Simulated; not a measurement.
Mo14S25: geometry relaxation (part 1 of 3)

Mo14S25 (defect cell, 39 atoms in the cell), computed with DFT PBE, scalar-relativistic, plane waves, PAW, spin-polarised.

The structure derives from a Materials Project entry. It belongs to a series of runs on one base structure; here: Mo on a S site (a), charge +0, atoms relaxed at the host's cell, started again with a moment of 4 μB. Figures and captions count atoms from 1; the log counts them from 0 in places.

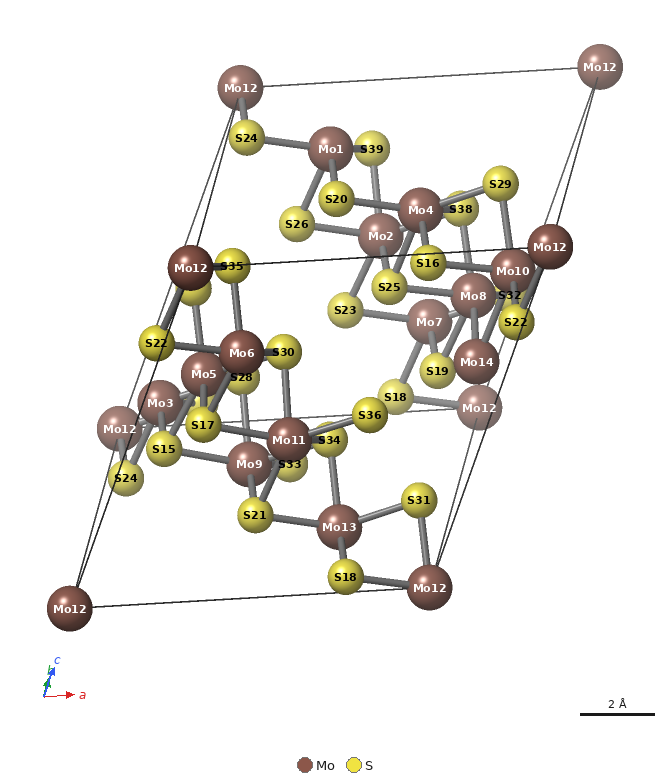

*The input geometry (ball-and-stick view of the cell of the calculation, seen at an oblique angle; atoms are numbered from 1 in the order of the input). An atom can appear more than once, as a periodic image.*

**Input**
```yaml
crystal:
  lattice:
    - [4.7777649742, 4.5974064899, -7.4383347221]
    - [1.5925883247, -6.4363690859, -7.4383347221]
    - [-6.3703532989, 1.838962596, -7.4383347221]
  atoms:
    - { symbol: Mo, position: [0.3070940258, 0.7680373781, 0.9233602099] }
    - { symbol: Mo, position: [0.5395482209, 0.8433511354, 0.6146204443] }
    - { symbol: Mo, position: [0.0758668455, 0.6960314822, 0.2313745023] }
    - { symbol: Mo, position: [0.6148869946, 0.5374044391, 0.8463224529] }
    - { symbol: Mo, position: [0.1588035715, 0.3921111582, 0.4702618926] }
    - { symbol: Mo, position: [0.2319352861, 0.0759831423, 0.6954855503] }
    - { symbol: Mo, position: [0.767319656, 0.921549257, 0.3074691197] }
    - { symbol: Mo, position: [0.8535876997, 0.6140680847, 0.5408958708] }
    - { symbol: Mo, position: [0.3812599144, 0.4612350453, 0.1557521861] }
    - { symbol: Mo, position: [0.9293151692, 0.3121690006, 0.7676923967] }
    - { symbol: Mo, position: [0.4579836336, 0.1534842165, 0.3852015181] }
    - { symbol: Mo, position: [-0.0011303147, 0.0013409863, -0.0010591334] }
    - { symbol: Mo, position: [0.6910785165, 0.2301462102, 0.0745893087] }
    - { symbol: Mo, position: [0.9183254544, 0.3429033821, 0.4867210523], spin: 4.0 }
    - { symbol: S, position: [0.1235841557, 0.4447776846, 0.226065085] }
    - { symbol: S, position: [0.6804074409, 0.291541843, 0.8181525888] }
    - { symbol: S, position: [0.1986218092, 0.1438162889, 0.451416391] }
    - { symbol: S, position: [0.7498033423, 0.9800986956, 0.0569837181] }
    - { symbol: S, position: [0.8303494054, 0.6659097132, 0.2944508252] }
    - { symbol: S, position: [0.3641503238, 0.5182857557, 0.9058704369] }
    - { symbol: S, position: [0.4401231524, 0.2122091589, 0.1347641102] }
    - { symbol: S, position: [0.9812406581, 0.0657453256, 0.7447673242] }
    - { symbol: S, position: [0.5169106875, 0.9034615751, 0.3660725654] }
    - { symbol: S, position: [0.056887948, 0.7517332085, 0.9816378728] }
    - { symbol: S, position: [0.6059093366, 0.5891903751, 0.5953202514] }
    - { symbol: S, position: [0.2893999013, 0.826485096, 0.6739442747] }
    - { symbol: S, position: [0.048077272, 0.5114370381, 0.6661486854] }
    - { symbol: S, position: [0.2779979556, 0.5907097895, 0.3489924671] }
    - { symbol: S, position: [0.8115007743, 0.4295803742, 0.9692338914] }
    - { symbol: S, position: [0.3589212437, 0.2706805656, 0.5875028035] }
    - { symbol: S, position: [0.8869377078, 0.1212647166, 0.1980079373] }
    - { symbol: S, position: [0.9666096892, 0.8177533017, 0.4281153254] }
    - { symbol: S, position: [0.5045446369, 0.6574707994, 0.0453367591] }
    - { symbol: S, position: [0.5809503842, 0.3498778412, 0.2744581239] }
    - { symbol: S, position: [0.1236012993, 0.197228327, 0.8930458987] }
    - { symbol: S, position: [0.6579146763, 0.043380877, 0.5040500318] }
    - { symbol: S, position: [0.197734521, 0.8933745726, 0.1189849463] }
    - { symbol: S, position: [0.7359239082, 0.7357987319, 0.7388809536] }
    - { symbol: S, position: [0.432018975, 0.963227552, 0.8139745078] }
  host:
    lattice:
      - [1.5925883247, 0.919481298, 7.4383347221]
      - [-1.5925883247, 0.919481298, 7.4383347221]
      - [0.0, -1.838962596, 7.4383347221]
    atoms:
      - { symbol: Mo, position: [0.9997777723, 0.9997777723, 0.9997777723] }
      - { symbol: S, position: [0.4031330547, 0.4031330547, 0.4031330547] }
      - { symbol: S, position: [0.263090173, 0.263090173, 0.263090173] }
basis:
  ecutwfc: 420
  xc_grid: 2
kpoints:
  mp_grid: { grid: [2, 2, 2], shift: [0.5, 0.5, 0.5] }
hamiltonian:
  xc: pbe
scf:
  occupations: { method: gaussian, width: 0.01 }
output:
  forces: true
  stress: false
  eigenvalues: true
  populations: true
  charged_corrections:
    defect_position: [0.90455925, 0.36609771, 0.51994387]
    epsilon: [[12.869, 0.0, 0.0], [0.0, 12.869, 0.0], [0.0, 0.0, 3.268]]
  write_density: true
  write_potential: true
  elf: true
  volumetric_format: npy
magnetization:
  spin_polarized: true
relax:
  adjacent_minimum: "off"
  f_tol: 0.025
  max_steps: 45
```

Run on 4 threads of Arm Neoverse V2, 24 GiB of memory available, shared host.

Run as:
```bash
dft run input.yaml --threads 4 --pin off --max-ram 10240MiB --backend cpu --events-out ev --progress --plain --runs-dir out
```

**What the program printed**
```
Engine: dft, aarch64-unknown-linux-gnu
Pseudopotentials: kind: paw
Pseudopotential: Mo, paw, valence charge 14, recommended cutoff 420 eV (normal), Mo.paw
Pseudopotential: S, paw, valence charge 6, recommended cutoff 420 eV (normal), S.paw
Functional definition: PBE
  parameter kappa = 0.804
  parameter beta = 0.06672455060314922
  exchange = pbe_x(kappa = kappa, mu = beta*pi^2/3)
  correlation = pbe_c(beta = beta)
Crystal: 39 atoms, lattice volume = 849.604 Å³
Basis set: ecut = 420 eV, 16615 PW (Γ), exchange–correlation on 144×144×144 points (8 copies of the dense FFT grid, shifted against one another)
Bands: 214, of which v1, the nominal top of the filled ones, is band 173 counted from 1 (172 counted from 0)
Symmetry: 1 space group operations
Space group: P1 (ITA 1), of the structure as read, at distance tolerance 9.5e-5 Å
Magnetic group: BNS 1.1 (UNI 1), of the structure as read, at distance tolerance 9.5e-5 Å
k-points: 4 of 8 (time reversal used)
Non-local potential: Mo, projectors of the file, l = 0: 3, l = 1: 2, l = 2: 2, l = 3: 1
Non-local potential: S, projectors of the file, l = 0: 2, l = 1: 2, l = 2: 2
PAW form: soft (Blöchl's): semilocal exchange-correlation on the pseudo side does not see the compensation charge
PAW one-centre angular grid: Mo, 590 points (default); XC on 64 Gauss nodes
PAW one-centre angular grid: S, 110 points (default); XC on 64 Gauss nodes
Initial density: superposition of atomic densities (chi_scale 0.1, normalization cell)
Starting moments: Σ|m| = 4 μB on 1 of 39 sites
Initial wavefunctions: pseudopotential atomic-orbital guess
Functional: x = pbe(κ = 0.804, μ = 0.2195149727645171), c = pbe(β = 0.06672455060314922)
SCF iter   1: F=—  HF=-91983.823186 eV  |F-HF|=—  |Δ(HF+E_count)|=         —  Δρ=4.15e-2 (↑4.15e-2 ↓3.97e-2)  dr2=8.34e1  dr2_m=4.64e-1  M=2.000 μB ∫|m|=3.541 μB  β_m=0.30  ethr=3.10e-3  ⟨swp⟩=7.6  Hψ=7307  notcnv=0  defer=28
Mixer restart at iter 1: flushing history
preconditioner: auto → Resta (q_TF=auto, 2.349 Å⁻¹)  ε∞=6.4  [insulator: Δε(μ)=0.179 eV  Ē_g=8.353 eV  σ=0.010 eV  W_gap=1.00  n_scr=208 (ndim 8)  ℏωp=19.5 eV  f_vac=0.154  D(μ)=0.00/eV (n_scr^D=0)  ε∞_Penn≈6.4]
spin=Collinear: Resta preconditioning applied to the charge; magnetization (m = ρ↑ − ρ↓) channel mixes plain (no charge-response kernel on spin).
SCF iter   2: F=—  HF=-91968.788774 eV  |F-HF|=—  |Δ(HF+E_count)|=    1.50e1  Δρ=2.03e-2 (↑2.03e-2 ↓1.85e-2)  dr2=1.44e1  dr2_m=2.63e-1  M=2.000 μB ∫|m|=3.505 μB  β_m=0.38  ethr=3.10e-3  ⟨swp⟩=3.0  Hψ=3298  notcnv=0  defer=285
SCF iter   3: F=—  HF=-91966.042208 eV  |F-HF|=—  |Δ(HF+E_count)|=    2.75e0  Δρ=9.32e-3 (↑9.32e-3 ↓9.11e-3)  dr2=3.95e0  dr2_m=9.03e-2  M=2.000 μB ∫|m|=3.400 μB  β_m=0.64  ethr=3.10e-3  ⟨swp⟩=2.5  Hψ=2468  notcnv=0  defer=286
SCF iter   4: F=—  HF=-91965.653143 eV  |F-HF|=—  |Δ(HF+E_count)|=   3.89e-1  Δρ=5.14e-3 (↑4.97e-3 ↓5.14e-3)  dr2=2.05e0  dr2_m=1.76e-2  M=2.000 μB ∫|m|=3.255 μB  β_m=0.55  ethr=1.14e-3  ⟨swp⟩=3.0  Hψ=2559  notcnv=0  defer=286
SCF iter   5: F=—  HF=-91965.492032 eV  |F-HF|=—  |Δ(HF+E_count)|=   1.61e-1  Δρ=1.96e-3 (↑1.92e-3 ↓1.96e-3)  dr2=2.08e-1  dr2_m=7.38e-3  M=2.000 μB ∫|m|=3.184 μB  β_m=0.60  ethr=5.93e-4  ⟨swp⟩=3.2  Hψ=2200  notcnv=0  defer=286
SCF iter   6: F=—  HF=-91965.510350 eV  |F-HF|=—  |Δ(HF+E_count)|=         —  Δρ=1.19e-3 (↑1.19e-3 ↓1.14e-3)  dr2=4.88e-2  dr2_m=6.65e-3  M=2.000 μB ∫|m|=3.028 μB  β_m=0.60  ethr=6.02e-5  ⟨swp⟩=3.0  Hψ=2539  notcnv=0  defer=286
SCF iter   7: F=—  HF=-91965.515265 eV  |F-HF|=—  |Δ(HF+E_count)|=   4.91e-3  Δρ=7.47e-4 (↑6.44e-4 ↓7.47e-4)  dr2=2.70e-2  dr2_m=1.58e-3  M=2.000 μB ∫|m|=2.972 μB  β_m=0.64  ethr=1.41e-5  ⟨swp⟩=3.6  Hψ=2312  notcnv=0  defer=286
SCF iter   8: F=—  HF=-91965.517509 eV  |F-HF|=—  |Δ(HF+E_count)|=   2.24e-3  Δρ=5.32e-4 (↑5.32e-4 ↓4.88e-4)  dr2=1.69e-2  dr2_m=6.35e-4  M=2.000 μB ∫|m|=2.942 μB  β_m=0.64  ethr=7.81e-6  ⟨swp⟩=4.2  Hψ=2360  notcnv=0  defer=286
SCF iter   9: F=—  HF=-91965.519303 eV  |F-HF|=—  |Δ(HF+E_count)|=   1.79e-3  Δρ=2.30e-4 (↑2.30e-4 ↓1.89e-4)  dr2=2.71e-3  dr2_m=1.24e-4  M=2.000 μB ∫|m|=2.906 μB  β_m=0.76  ethr=4.88e-6  ⟨swp⟩=2.0  Hψ=1853  notcnv=0  defer=286
SCF iter  10: F=—  HF=-91965.520351 eV  |F-HF|=—  |Δ(HF+E_count)|=   1.05e-3  Δρ=1.38e-4 (↑1.32e-4 ↓1.38e-4)  dr2=1.72e-3  dr2_m=9.70e-6  M=2.000 μB ∫|m|=2.878 μB  β_m=0.56  ethr=7.84e-7  ⟨swp⟩=2.0  Hψ=2562  notcnv=0  defer=286
SCF iter  11: F=—  HF=-91965.520319 eV  |F-HF|=—  |Δ(HF+E_count)|=   3.15e-5  Δρ=2.70e-5 (↑2.70e-5 ↓2.52e-5)  dr2=2.92e-5  dr2_m=1.10e-6  M=2.000 μB ∫|m|=2.869 μB  β_m=0.71  ethr=4.98e-7  ⟨swp⟩=2.1  Hψ=2137  notcnv=0  defer=286
SCF iter  12: F=—  HF=-91965.520361 eV  |F-HF|=—  |Δ(HF+E_count)|=   4.16e-5  Δρ=1.37e-5 (↑1.28e-5 ↓1.37e-5)  dr2=8.45e-6  dr2_m=2.25e-7  M=2.000 μB ∫|m|=2.865 μB  β_m=0.79  ethr=8.43e-9  ⟨swp⟩=2.9  Hψ=2852  notcnv=0  defer=286
SCF iter  13: F=—  HF=-91965.520369 eV  |F-HF|=—  |Δ(HF+E_count)|=   8.44e-6  Δρ=1.56e-5 (↑1.56e-5 ↓1.53e-5)  dr2=2.16e-5  dr2_m=5.18e-8  M=2.000 μB ∫|m|=2.864 μB  β_m=0.60  ethr=2.44e-9  ⟨swp⟩=2.5  Hψ=3338  notcnv=0  defer=286  recentre
SCF iter  14: F=-91965.520368 eV  HF=-91965.520368 eV  |F-HF|=4.03e-7  |Δ(HF+E_count)|=   1.07e-6  Δρ=4.32e-6 (↑3.89e-6 ↓4.32e-6)  dr2=9.94e-7  dr2_m=1.73e-8  M=2.000 μB ∫|m|=2.864 μB  ethr=2.44e-9  ⟨swp⟩=17.0  Hψ=15982  notcnv=0
SCF 1 converged in 14 iterations: F = -91965.520368 eV  dr2 = 9.94e-7
  greatest PAW one-centre occupation: 0.999 electrons in one spin orbital (limit 2), on the Mo atom at site 13 (counted from 0), in its partial waves of l = 0
relax step   1: F+E_penalty+E_count = -91965.52036770 eV  Δ(F+E_penalty+E_count) = +0.000e0 eV  max|allowed force component| = 1.160e-2 eV/Å  Δτ_max = 0.0000 Å  (14 SCF iters, dr2 threshold 1.56e-5 eV, accepted)
Initial density: handed on by an earlier stage of this run
Starting moments: Σ|m| = 4 μB on 1 of 39 sites; this step starts from the density that it was given
Initial wavefunctions: those handed on with the density
iter 1 solved again at ethr=2.35e-10 eV; its pass at ethr=3.10e-3 eV (dr2=8.12e-7 eV) is discarded
SCF iter   1: F=—  HF=-91965.520368 eV  |F-HF|=—  |Δ(HF+E_count)|=         —  Δρ=3.84e-6 (↑3.84e-6 ↓3.47e-6)  dr2=8.12e-7  dr2_m=2.29e-8  M=2.000 μB ∫|m|=2.864 μB  β_m=0.65  ethr=2.35e-10  ⟨swp⟩=1.0  Hψ=4016  notcnv=0
preconditioner: auto → Resta (q_TF=auto, 2.349 Å⁻¹)  ε∞=7.8  [insulator: Δε(μ)=0.354 eV  Ē_g=7.464 eV  σ=0.010 eV  W_gap=1.00  n_scr=208 (ndim 8)  ℏωp=19.5 eV  f_vac=0.180  D(μ)=0.00/eV (n_scr^D=0)  ε∞_Penn≈7.8]
spin=Collinear: Resta preconditioning applied to the charge; magnetization (m = ρ↑ − ρ↓) channel mixes plain (no charge-response kernel on spin).
SCF iter   2: F=—  HF=-91965.520368 eV  |F-HF|=—  |Δ(HF+E_count)|=   2.72e-7  Δρ=3.67e-6 (↑3.67e-6 ↓3.61e-6)  dr2=1.02e-6  dr2_m=8.42e-9  M=2.000 μB ∫|m|=2.864 μB  β_m=0.30  ethr=2.35e-10  ⟨swp⟩=2.0  Hψ=2549  notcnv=0
SCF iter   3: F=—  HF=-91965.520368 eV  |F-HF|=—  |Δ(HF+E_count)|=   9.59e-8  Δρ=1.80e-6 (↑1.71e-6 ↓1.80e-6)  dr2=9.55e-8  dr2_m=9.32e-9  M=2.000 μB ∫|m|=2.864 μB  β_m=0.53  ethr=2.35e-10  ⟨swp⟩=2.0  Hψ=2005  notcnv=0
SCF iter   4: F=—  HF=-91965.520368 eV  |F-HF|=—  |Δ(HF+E_count)|=   2.48e-7  Δρ=8.74e-7 (↑7.35e-7 ↓8.74e-7)  dr2=4.62e-8  dr2_m=7.80e-10  M=2.000 μB ∫|m|=2.864 μB  β_m=0.58  ethr=2.76e-11  ⟨swp⟩=2.0  Hψ=2992  notcnv=0
SCF iter   5: F=—  HF=-91965.520368 eV  |F-HF|=—  |Δ(HF+E_count)|=   3.39e-8  Δρ=5.68e-7 (↑5.06e-7 ↓5.68e-7)  dr2=2.77e-8  dr2_m=3.01e-10  M=2.000 μB ∫|m|=2.864 μB  β_m=0.79  ethr=1.34e-11  ⟨swp⟩=2.0  Hψ=2483  notcnv=0
SCF iter   6: F=-91965.520368 eV  HF=-91965.520368 eV  |F-HF|=6.52e-8  |Δ(HF+E_count)|=   1.83e-8  Δρ=8.86e-7 (↑8.37e-7 ↓8.86e-7)  dr2=7.30e-8  dr2_m=7.25e-11  M=2.000 μB ∫|m|=2.864 μB  ethr=8.01e-12  ⟨swp⟩=6.1  Hψ=9742  notcnv=0
SCF 2 converged in 6 iterations: F = -91965.520368 eV  dr2 = 7.30e-8
relax step   2: F+E_penalty+E_count = -91965.52036839 eV  Δ(F+E_penalty+E_count) = -6.876e-7 eV  max|allowed force component| = 1.160e-2 eV/Å  Δτ_max = 0.0000 Å  (6 SCF iters, accepted)
```

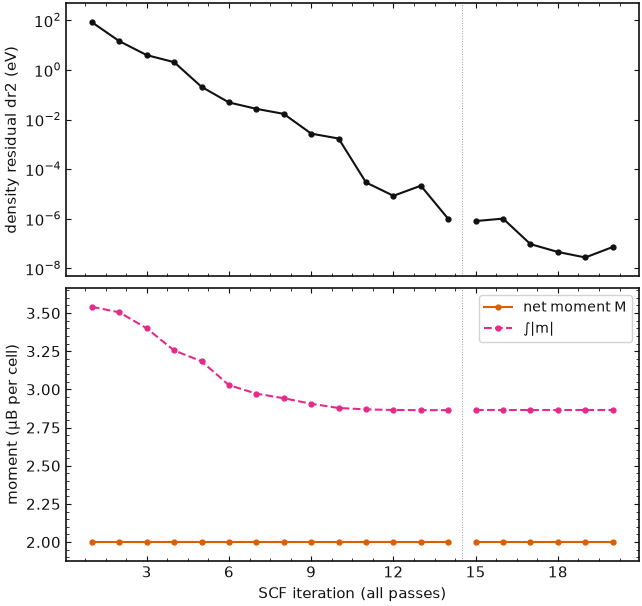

*Convergence of the self-consistent field: density residual dr2 and magnetic moment against the SCF iteration. The dotted lines part the SCF passes of the relaxation: geometry steps, rejected trials and re-solves on a re-selected basis.*

The passes take 14 and 6 iterations. The net moment stays at 2.0 μB per cell.

```
SCF converged after 6 iterations
Magnetization: 2.0000 μB (174.0000 up, 172.0000 down)
Absolute magnetization: 2.8645 μB (∫|ρ↑−ρ↓|, with the PAW one-centre terms)
Spin contamination: 0.0821 ħ² per cell (⟨S²⟩ above its minimum at these occupations)
Per-site moments (μB) at R_I (Å): [(-0.00314952376759871, 0.9934463695553518), (0.0026838040827566446, 0.9942063206178974), (0.04607422416072607, 0.9908158595568439), (0.031096198799190854, 0.9909903374410253), (-0.11267399684336836, 0.9824328053058264), (0.04629969700857282, 0.9907939867137413), (0.021933737188509637, 0.991138580224963), (-0.07409413029321225, 0.9930464211765013), (0.0240985450444574, 0.9937578336380528), (-0.07409824544422518, 0.9927000306061655), (0.026964074116929464, 0.9934931227345197), (0.02028059582430442, 0.9939016129410965), (0.004621679977991335, 0.992757618634102), (1.44349574241197, 1.0501003839699916), (0.0028420150746087196, 0.9908158595568439), (0.0008771358150934713, 0.9909903374410253), (0.003060189897645084, 0.9907939867137413), (0.00046695612276237517, 0.995708163561694), (0.00546906464672181, 0.9934744922167155), (0.000607635669307138, 0.9952602215050437), (-0.0012135266273890508, 0.9963224804797505), (0.005928329880456604, 0.9928621659348676), (0.0007497953171604747, 0.9961328318116399), (0.00016808666254388192, 0.9939016129410965), (0.0005624953103223162, 0.9919103054678519), (0.00035856703015063536, 0.9934463695553518), (0.010211765182105459, 0.9824328053058264), (0.000836646626882439, 0.993052558111107), (0.0009175395588444238, 0.9940034281714024), (0.0009292278237045855, 0.9934180892112732), (0.0006155699713405985, 0.992757618634102), (0.0013493540340319757, 0.9913971835713131), (0.0010473668387154147, 0.9937578336380528), (0.004529645152070845, 0.9934931227345197), (0.0012385013606711706, 0.9929151714741907), (0.00011919937619093357, 0.991138580224963), (0.005037203926402729, 0.9940283586819642), (0.0007887848674326975, 0.995275406827859), (0.005205485752717013, 0.994414653018106)]
Free energy (F): -91965.520368 eV
Harris-Foulkes:  -91965.520368 eV  (|F-HF|=6.52e-8)
Internal energy: -91965.520368 eV  (E = F + TS)
E sigma→0 (E₀):  -91965.520368 eV
Fermi energy:    8.473959 eV
--- Per-component energies (eV) ---
  E_band       = -3130.898883
  E_kinetic    = 8846.492971
  E_local      = -39173.245096  (includes V_loc(G=0)·N_el)
  E_nonlocal   = 2707.933035
  E_hartree    = 16007.818597
  E_xc         = -4997.463572
  E_vxc        = -5393.396554  (∫ρ·V_xc dr)
  E_paw        = -59822.266276  (= ΣΔE_a)
  E_vpaw       = -2134.303060  (= ΣTr[D̂ρ^β])
  E_aug_tail   = 0.000612  (compensation charges beyond the density's cutoff)
  E_ewald      = -15534.790640
  E_smearing   = -0.000000  (= −TS)
  E_closure    = 0.000000  (closes the sum)
  Σ components = -91965.520368   (vs F -91965.520368, Δ=0.00e0)
```

Timing: the PBE relaxation behind this (39 atoms in its input) took 2.9 min on 4 threads of Arm Neoverse V2. The machine was shared, so the time is rough. The program was a development build.
